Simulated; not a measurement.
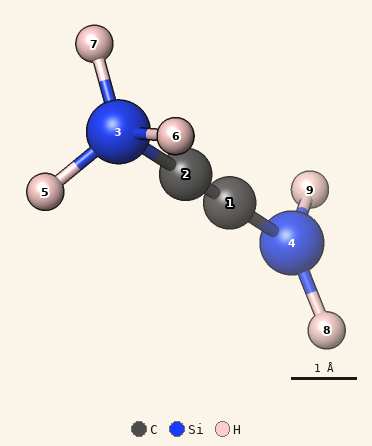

**Figure 1.** The structure as given in the input (ball-and-stick view, seen at a tilt; atoms are numbered from 1 in the order of the input).

**Single-point calculation, with input and output: C2H5Si2 (charge +1)**

C2H5Si2, charge +1, computed with RKS wB97M-V/def2-TZVPP.

The geometry comes from this level: PBE0-D4/def2-TZVP.

Input
```yaml
crystal:
  periodic: [false, false, false]
  atoms:
    - {symbol: C, position_ang: [-0.303206, -0.580604, 0.556579]}
    - {symbol: C, position_ang: [0.129101, 0.247048, -0.236005]}
    - {symbol: Si, position_ang: [0.783143, 1.504775, -1.461538]}
    - {symbol: Si, position_ang: [-0.913760, -1.749723, 1.679357]}
    - {symbol: H, position_ang: [1.600990, 0.703878, -2.396342]}
    - {symbol: H, position_ang: [-0.433998, 2.070155, -2.080424]}
    - {symbol: H, position_ang: [1.559430, 2.477609, -0.669102]}
    - {symbol: H, position_ang: [-1.741879, -2.866740, 1.201443]}
    - {symbol: H, position_ang: [-0.604258, -1.625258, 3.111355]}
basis:
  gaussian: {orbitals: def2-TZVPP}
total_charge: 1
hamiltonian: {xc: {name: wB97M-V}}
```

Hardware: 2 threads of Intel Xeon, 11 GiB of memory available, shared host.

Launched with:
```bash
dft run in.yaml --threads 2 --pin off --events-out ev --progress --plain --max-ram 4352MiB
```

Log
```
Functional definition: wB97M-V
  name "wB97M-V"
  cite "Mardirossian & Head-Gordon, J. Chem. Phys. 144, 214110 (2016) doi:10.1063/1.4952647"
  cite "Becke, J. Chem. Phys. 107, 8554 (1997) doi:10.1063/1.475007"
  cite "Vydrov & Van Voorhis, J. Chem. Phys. 133, 244103 (2010) doi:10.1063/1.3521275"
  # Of w^i u^j: cxij and so on, Table III.
  parameter omega = 0.3/bohr
  parameter cx = 0.15
  parameter cx01 = 1.007
  parameter cx10 = 0.259
  parameter css00 = 0.443
  parameter css04 = -1.437
  parameter css10 = -4.535
  parameter css20 = -3.390
  parameter css43 = 4.278
  parameter cos00 = 1.000
  parameter cos10 = 1.358
  parameter cos20 = 2.924
  parameter cos21 = -8.812
  parameter cos60 = -1.390
  parameter cos61 = 9.142
  parameter b = 6.0
  parameter c = 0.01
  gx(w, u) = 1 - cx + cx01*u + cx10*w
  gss(w, u) = css00 + css04*u^4 + css10*w + css20*w^2 + css43*w^4*u^3
  gos(w, u) = cos00 + cos10*w + (cos20 + cos21*u)*w^2 + (cos60 + cos61*u)*w^6
  exchange = spin_sum(e_x_unif_sr(omega)*gx(b97_w, b97_u_x)) + cx*exact_x_sr(omega) + exact_x_lr(omega)
  correlation = spin_sum(e_c_pw_mod_same_spin*gss(b97_w, b97_u_same))
      + integral(e_c_pw_mod_opposite_spin*gos(b97_w_opposite, b97_u_opposite)) + vv10(b, c)
1237 factors; their error is unknown
286 factors; integrals over basis functions are off by at most 1.3e-5 eV
mean field evaluation 1: about -17892.2655 eV, gradient 5.2e1 eV
mean field evaluation 2: about -17891.1876 eV, gradient 5.4e1 eV
mean field evaluation 4: about -17899.3100 eV, gradient 6.4e0 eV
mean field evaluation 8: about -17899.4101 eV, gradient 5.5e-2 eV
mean field evaluation 16: about -17899.4178 eV, gradient 1.0e-4 eV
mean field -17899.41775485 eV, -657.7914698297 hartree, gradient 1.9e-5 eV, S^2 0.000000; 0 other end points of the search recorded, 0 dependent functions left out
reference -17899.41781430 eV, -657.7914720144 hartree; 22, 22 occupied and 194, 194 virtual orbitals, 1237 factors
Total energy: -17899.41781430 eV, -657.7914720144 hartree
```

Results in brief

| quantity | value |
| --- | --- |
| outcome | converged |
| total energy | −17899.4178 eV |
| SCF solution under orbital rotations | stable |
| wall time | 8.5 s (CPU time 16 s) |
| peak memory | 0.51 GiB |
